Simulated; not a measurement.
# Run report: CH$_{5}$BF$_{2}$O, single-point calculation

- system: CH$_{5}$BF$_{2}$O
- method: RKS PBE0-D4/def2-TZVPP

The geometry is the reactant side of a reaction. The reaction was set up to form B1–C6 and O2–H5 and to break B1–O2 and H5–C6 (atoms counted from 1 in the order of the input); sticks are drawn by distance alone. The geometry comes from this level: PBE0-D4/def2-TZVP.

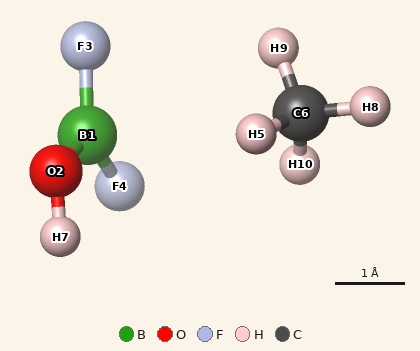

Figure 1. The input geometry (ball-and-stick view, seen at a tilt; atoms are numbered from 1 in the order of the input).

Key numbers

```tsv
quantity	value
outcome	converged
total energy	−9275.0876 eV
mean-field energy	−9274.9862 eV
dispersion energy	−0.1014 eV
SCF solution under orbital rotations	stable
HOMO	−10.65 eV
LUMO	0.35 eV
hardware	4 threads of Arm Neoverse V1, 23 GiB of memory available, shared host
wall time	1.9 s (CPU time 6.9 s)
peak memory	0.43 GiB
```

Input file
```yaml
crystal:
  periodic: [false, false, false]
  atoms:
    - {symbol: B, position_ang: [-0.426658, 0.130823, -1.609900]}
    - {symbol: O, position_ang: [0.454513, 1.141532, -1.723311]}
    - {symbol: F, position_ang: [-0.044730, -1.097132, -1.895680]}
    - {symbol: F, position_ang: [-1.683920, 0.326739, -1.230807]}
    - {symbol: H, position_ang: [1.019641, 0.231408, 1.177316]}
    - {symbol: C, position_ang: [0.322622, -0.498831, 1.589003]}
    - {symbol: H, position_ang: [0.084070, 1.997158, -1.494406]}
    - {symbol: H, position_ang: [0.578336, -0.692002, 2.630339]}
    - {symbol: H, position_ang: [0.391501, -1.427287, 1.022346]}
    - {symbol: H, position_ang: [-0.695376, -0.112306, 1.535100]}
basis:
  gaussian: {orbitals: def2-TZVPP}
hamiltonian: {xc: pbe0, dispersion: d4}
output: {orbitals: {seedname: orbitals}}
```

Command:
```bash
dft run in.yaml --threads 4 --pin off --events-out ev --progress --plain --max-ram 9574MiB
```

Log
```
Functional definition: PBE0
  name "PBE0"
  cite "Adamo & Barone, J. Chem. Phys. 110, 6158 (1999) doi:10.1063/1.478522"
  cite "Perdew, Burke & Ernzerhof, Phys. Rev. Lett. 77, 3865 (1996) doi:10.1103/PhysRevLett.77.3865"
  parent pbe
  parameter a = 0.25
  parameter kappa = 0.804
  parameter beta = 0.06672455060314922
  exchange = (1 - a)*pbe_x(kappa = kappa, mu = beta*pi^2/3) + a*exact_x
  correlation = pbe_c(beta = beta)
1107 factors; their error is unknown
mean field evaluation 1: about -9265.8546 eV, gradient 7.3e1 eV
mean field evaluation 2: about -9260.7350 eV, gradient 9.0e1 eV
mean field evaluation 4: about -9274.9447 eV, gradient 3.0e0 eV
mean field evaluation 8: about -9274.9620 eV, gradient 3.9e-2 eV
mean field evaluation 16: about -9274.9861 eV, gradient 1.9e-5 eV
mean field -9274.98613613 eV, -340.8494536915 hartree, gradient 1.8e-5 eV, S^2 0.000000; 0 other end points of the search recorded, 0 dependent functions left out
reference -9274.98616803 eV, -340.8494548636 hartree; 21, 21 occupied and 204, 204 virtual orbitals, 1107 factors
Total energy: -9275.08759467 eV, -340.8531822241 hartree
```

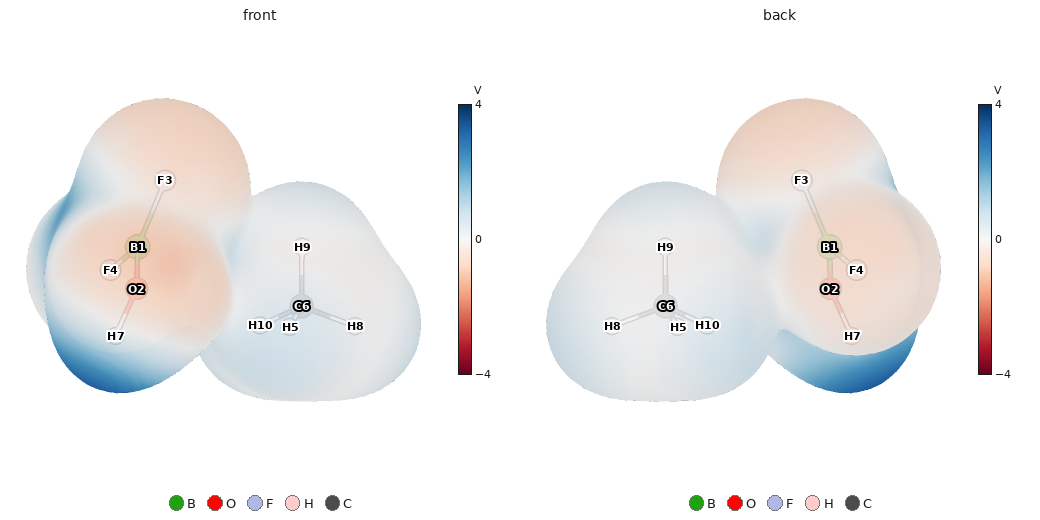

Figure 2. The electrostatic potential painted on the density surface at 0.002 e/bohr³, seen at a tilt and from behind; red is negative and blue positive. A positive charge is drawn to the negative regions and a negative charge to the positive ones.

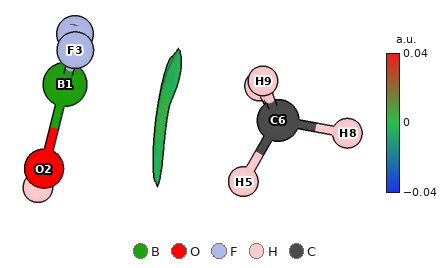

Figure 3. Non-covalent interaction (NCI) plot: the surface where the reduced density gradient is 0.6, for densities under 0.05 a.u., coloured by sign(λ₂)ρ; seen at a tilt. Between H5 and C6 on one side and B1 and O2 on the other: a weak, van der Waals-like contact (green).

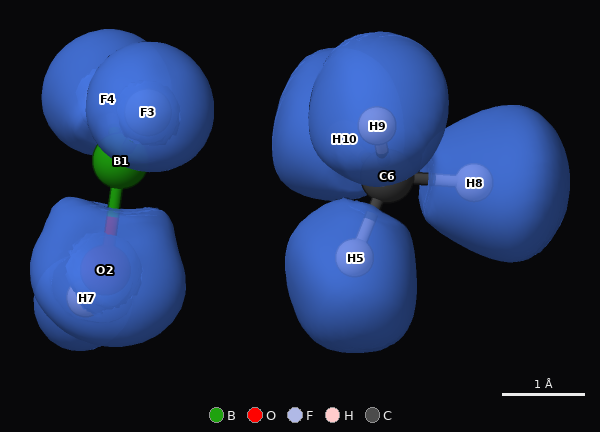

Figure 4. Isosurface of the electron localisation function at 0.75 (blue), seen at a tilt. Only the valence region is drawn (cores and ρ < 0.01 e/Å³ removed). Values along some short contacts: B–F (1.32 Å): the ELF peaks at about 0.85 between the atoms (a polar covalent bond).

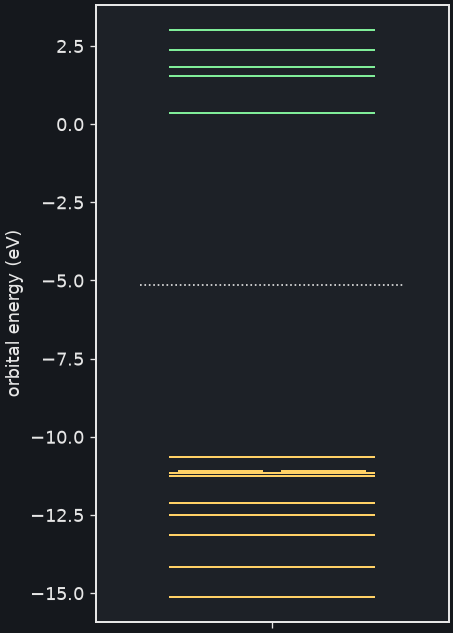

Figure 5. Orbital energies near the frontier; the dotted line parts filled from empty levels, and levels within 0.02 eV of each other stand side by side. Highest filled −10.65 eV, lowest empty 0.35 eV, 11.00 eV apart.
